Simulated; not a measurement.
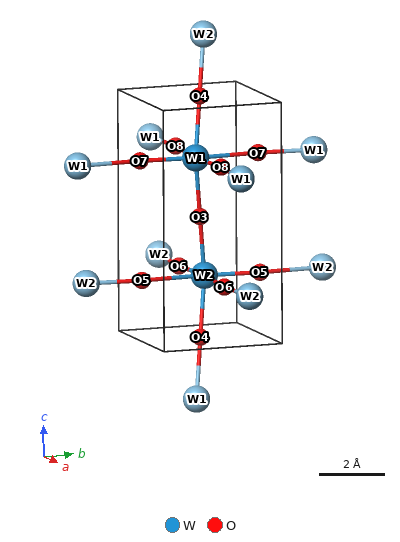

*The structure (ball-and-stick view of the cell of the calculation, seen slightly off an axis; neighbours outside the cell are drawn fainter; atoms are numbered from 1 in the order of the input).*

Near neighbours in the crystal (not all of them lie inside the picture): W has 6 O at 1.79 to 2.12 Å; O has 2 W at 1.79 to 2.12 Å.

# Single-point calculation of WO3

System: WO3 (P-1, 8 atoms in the cell).
Method: DFT PBE+U, scalar-relativistic, plane waves, PAW, Ueff = 6.2 eV on W d, no spin polarisation.

The structure derives from a Materials Project entry. It belongs to a series of runs on one base structure; here: band edges sought over the zone. Figures and captions count atoms from 1; the log counts them from 0 in places.

Input file:
```yaml
crystal:
  lattice:
    - [2.7503766031, -2.7638223038, 0.0]
    - [2.7503766031, 2.7638223038, 0.0]
    - [-0.0531146104, 0.0533742706, 7.5299233733]
  atoms:
    - { symbol: W, position: [0.55614581, 0.4438252847, 0.7502382742] }
    - { symbol: W, position: [0.44385419, 0.5561747153, 0.2497617258] }
    - { symbol: O, position: [0.5, 0.5, 0.5] }
    - { symbol: O, position: [0.5, 0.5, 0.0] }
    - { symbol: O, position: [0.4822082704, 0.0137313168, 0.2499123564] }
    - { symbol: O, position: [0.9863001355, 0.517833001, 0.2495453785] }
    - { symbol: O, position: [0.5177917296, 0.9862686832, 0.7500876436] }
    - { symbol: O, position: [0.0136998645, 0.482166999, 0.7504546215] }
basis:
  ecutwfc: 420
kpoints:
  mp_grid: { grid: [8, 8, 4] }
  band_path: { path: [VBM, CBM], npoints: 2 }
hamiltonian:
  xc: pbe
  hubbard: { sites: [{ species: W, l: d, u_eff: 6.2 }] }
scf:
  occupations: { method: gaussian, width: 0.02 }
output:
  forces: true
  stress: true
  eigenvalues: true
checkpoint:
  read: start.run
  write: ck
  compress: false
  write_wavefunctions: false
  write_every: 100000
```

Hardware: 2 threads of AMD EPYC (Zen 3), 64 GiB of memory available, shared host.

Run as:
```bash
dft run input.yaml --threads 2 --pin off --max-ram 5120MiB --backend cpu --events-out ev --progress --plain --runs-dir out
```

Output:
```
W: projections on atomic orbitals take those of the free atom [Kr 4d10 4f14] 5s2 5p6 5d4 6s2, of charge +0.00 (hamiltonian.pseudopotentials.projection_atoms); the dataset's partial waves leave at most 6.5e-5 of an orbital's norm unspanned inside its sphere
O: projections on atomic orbitals take those of the free atom [He] 2s2 2p4, of charge +0.00 (hamiltonian.pseudopotentials.projection_atoms); the dataset's partial waves leave at most 1.9e-8 of an orbital's norm unspanned inside its sphere
Engine: dft, x86_64-unknown-linux-gnu
Pseudopotentials: kind: paw
Pseudopotential: W, paw, valence charge 14, recommended cutoff 420 eV (normal), W.paw
Pseudopotential: O, paw, valence charge 6, recommended cutoff 420 eV (normal), O.paw
Functional definition: PBE
  parameter kappa = 0.804
  parameter beta = 0.06672455060314922
  exchange = pbe_x(kappa = kappa, mu = beta*pi^2/3)
  correlation = pbe_c(beta = beta)
Crystal: 8 atoms, lattice volume = 114.478 Å³
Basis set: ecut = 420 eV, 2263 PW (Γ), exchange–correlation on 54×54×108 points (8 copies of the dense FFT grid, shifted against one another)
Bands: 40, of which v1, the nominal top of the filled ones, is band 32 counted from 1 (31 counted from 0)
Symmetry: 2 space group operations
Space group: P-1 (ITA 2), of the structure as read, at distance tolerance 4.9e-5 Å
k-points: 132 of 256
Non-local potential: W, projectors of the file, l = 0: 3, l = 1: 2, l = 2: 2, l = 3: 1
Non-local potential: O, projectors of the file, l = 0: 2, l = 1: 2, l = 2: 1
PAW form: soft (Blöchl's): semilocal exchange-correlation on the pseudo side does not see the compensation charge
PAW one-centre angular grid: W, 590 points (default); XC on 64 Gauss nodes
PAW one-centre angular grid: O, 110 points (default); XC on 64 Gauss nodes
Initial density: read from a saved state, or passed on in memory by an earlier SCF of this step, an earlier step, the calling program or the single point that the run made first
Initial wavefunctions: pseudopotential atomic-orbital guess
Functional: x = pbe(κ = 0.804, μ = 0.2195149727645171), c = pbe(β = 0.06672455060314922)
iter 1 solved again at ethr=4.34e-8 eV; its pass at ethr=3.10e-3 eV (dr2=2.78e-5 eV) is discarded
SCF iter   1: F=—  HF=-24162.517728 eV  |F-HF|=—  |Δ(HF+E_count)|=         —  Δρ=3.80e-6  dr2=2.62e-8  ethr=4.34e-8  ⟨swp⟩=4.1  Hψ=38952  notcnv=0
preconditioner: auto → Resta (q_TF=auto, 2.476 Å⁻¹)  ε∞=5.4  [insulator: Δε(μ)=1.794 eV  Ē_g=11.419 eV  σ=0.020 eV  W_gap=1.00  n_scr=36 (ndim 8)  ℏωp=24.0 eV  f_vac=0.206  D(μ)=0.00/eV (n_scr^D=0)  ε∞_Penn≈5.4]
SCF iter   2: F=-24162.517728 eV  HF=-24162.517728 eV  |F-HF|=2.40e-10  |Δ(HF+E_count)|=   1.20e-8  Δρ=2.22e-6  dr2=1.13e-8  ethr=4.09e-11  ⟨swp⟩=7.8  Hψ=22322  notcnv=0
SCF 1 converged in 2 iterations: F = -24162.517728 eV  dr2 = 1.13e-8
  greatest PAW one-centre occupation: 1.000 electrons in one spin orbital (limit 2), on the W atom at site 1 (counted from 0), in its partial waves of l = 0
NSCF: frozen V_eff on 112 k-points
NSCF: frozen V_eff on 112 k-points
NSCF: frozen V_eff on 112 k-points
NSCF: frozen V_eff on 112 k-points
NSCF: frozen V_eff on 112 k-points
NSCF: frozen V_eff on 112 k-points
NSCF: frozen V_eff on 103 k-points
NSCF: frozen V_eff on 18 k-points
NSCF: frozen V_eff on 18 k-points
NSCF: frozen V_eff on 16 k-points
NSCF: frozen V_eff on 16 k-points
NSCF: frozen V_eff on 3 k-points
SCF converged after 2 iterations
Free energy (F): -24162.517728 eV
Harris-Foulkes:  -24162.517728 eV  (|F-HF|=2.40e-10)
Internal energy: -24162.517728 eV  (E = F + TS)
E sigma→0 (E₀):  -24162.517728 eV
Fermi energy:    6.674278 eV
--- Per-component energies (eV) ---
  E_band       = -724.576197
  E_kinetic    = 1936.083539
  E_local      = -5513.537158  (includes V_loc(G=0)·N_el)
  E_nonlocal   = 281.579770
  E_hartree    = 2028.900640
  E_xc         = -969.531211
  E_vxc        = -1032.507680  (∫ρ·V_xc dr)
  E_hubbard    = 14.114569  (on-site DFT+U / exact-exchange correction)
  E_vhub       = 6.415327  (the Hubbard potential's part of the band-sum identity)
  E_paw        = -18070.742329  (= ΣΔE_a)
  E_vpaw       = -460.426212  (= ΣTr[D̂ρ^β])
  E_aug_tail   = 0.014786  (compensation charges beyond the density's cutoff)
  E_ewald      = -3869.400334
  E_smearing   = -0.000000  (= −TS)
  E_closure    = -0.000000  (closes the sum)
  Σ components = -24162.517728   (vs F -24162.517728, Δ=0.00e0)
--- Forces (eV/Å), atoms counted from 1 ---
  atom   1  W      0.00020024    -0.00063085     0.00069440
  atom   2  W     -0.00020024     0.00063085    -0.00069440
  atom   3  O      0.00000000     0.00000000     0.00000000
  atom   4  O      0.00000000     0.00000000     0.00000000
  atom   5  O     -0.00012481    -0.00034221     0.00012834
  atom   6  O      0.00029662    -0.00022733     0.00017705
  atom   7  O      0.00012481     0.00034221    -0.00012834
  atom   8  O     -0.00029662     0.00022733    -0.00017705
  max |Σ_I F_I| component: 5.42e-20 eV/Å
--- Stress (GPa, compression-positive) ---
        0.006821      -0.002184       0.458963
       -0.002184       0.007243      -0.466070
        0.458963      -0.466071      -0.028568
  P = ⅓ Tr σ = -0.0048 GPa (-0.048 kbar)
--- Band table (eV; the first three rows and the last of 132) ---
  k-point 0: bands = ["-69.6932", "-69.6915", "-33.9007", "-33.8985", "-33.8966", "-33.8834", "-33.8817", "-33.8335", "-12.5071", "-12.0537", "-11.4847", "-11.4585", "-11.4402", "-10.6620", "-1.0315", "2.1057", "2.4588", "2.5109", "2.6774", "2.9329", "3.1037", "3.1082", "3.1734", "3.6683", "3.7000", "3.8045", "4.1702", "4.2227", "4.4162", "4.4703", "4.7114", "4.7317", "7.5713", "7.5938", "8.3264", "8.4464", "10.5189", "10.8120", "10.9653", "11.4084"]
  k-point 1: bands = ["-69.6931", "-69.6919", "-33.9003", "-33.8980", "-33.8902", "-33.8824", "-33.8809", "-33.8424", "-12.4168", "-12.0968", "-11.4558", "-11.4430", "-11.4128", "-10.8360", "-0.5271", "1.8254", "2.5182", "2.5244", "2.6657", "2.8197", "3.1261", "3.1789", "3.2559", "3.6725", "3.6949", "3.7310", "4.0589", "4.1702", "4.2154", "4.3476", "4.4403", "4.5251", "8.0932", "8.1075", "8.3461", "8.4755", "10.0867", "10.3538", "11.4755", "11.5850"]
  k-point 2: bands = ["-69.6928", "-69.6927", "-33.8991", "-33.8991", "-33.8848", "-33.8835", "-33.8643", "-33.8632", "-12.2336", "-12.2294", "-11.4495", "-11.4493", "-11.1832", "-11.1702", "0.6993", "0.7073", "2.5819", "2.5862", "2.6138", "2.6215", "3.3736", "3.3995", "3.4293", "3.4535", "3.6791", "3.6800", "3.8227", "3.8419", "4.1893", "4.1927", "4.3879", "4.4128", "8.3671", "8.3685", "9.1187", "9.1213", "9.3240", "9.3296", "11.5433", "11.5514"]
  k-point 131: bands = ["-69.6925", "-69.6924", "-33.9448", "-33.9448", "-33.9290", "-33.9288", "-33.8598", "-33.8597", "-11.3056", "-11.3002", "-10.7020", "-10.6990", "-10.6698", "-10.6695", "-0.6740", "-0.6717", "-0.6335", "-0.6297", "0.7262", "0.7331", "0.9646", "0.9647", "1.4419", "1.4445", "1.8165", "1.8320", "5.2206", "5.2329", "5.2577", "5.2753", "5.5939", "5.5939", "10.4936", "10.4996", "10.5201", "10.5242", "10.9899", "10.9920", "15.1230", "15.1328"]
Occupation matrices written to [file]
```

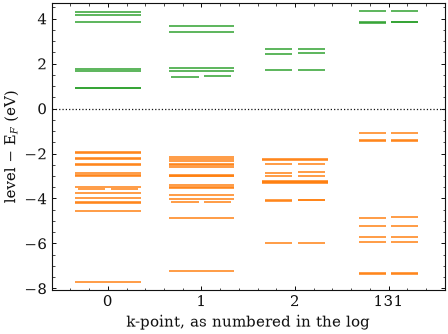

*Kohn–Sham levels near the Fermi level (dotted) at the few k-points that the log prints; levels within 0.02 eV of each other stand side by side.*

Among these points the highest filled and lowest empty levels are 1.98 eV apart; the gap on the full mesh, 1.79 eV, has an edge at a point that isn't printed.

Key numbers:

- outcome: converged
- space group (tolerance 0.01 Å): P-1 (2)
- electrons treated: 64
- free energy: −24162.5177 eV
- Fermi energy: 6.674 eV
- gap on the k-point mesh: 1.79 eV
- gap on the band path: 1.79 eV
- pressure: 0.00 GPa
- largest force (length of the vector): 0.001 eV/Å
- wall time: 79 s (CPU time 2.6 min)
- peak memory: 1.1 GiB

Notes:

Spin–orbit coupling is left out, which matters for W.
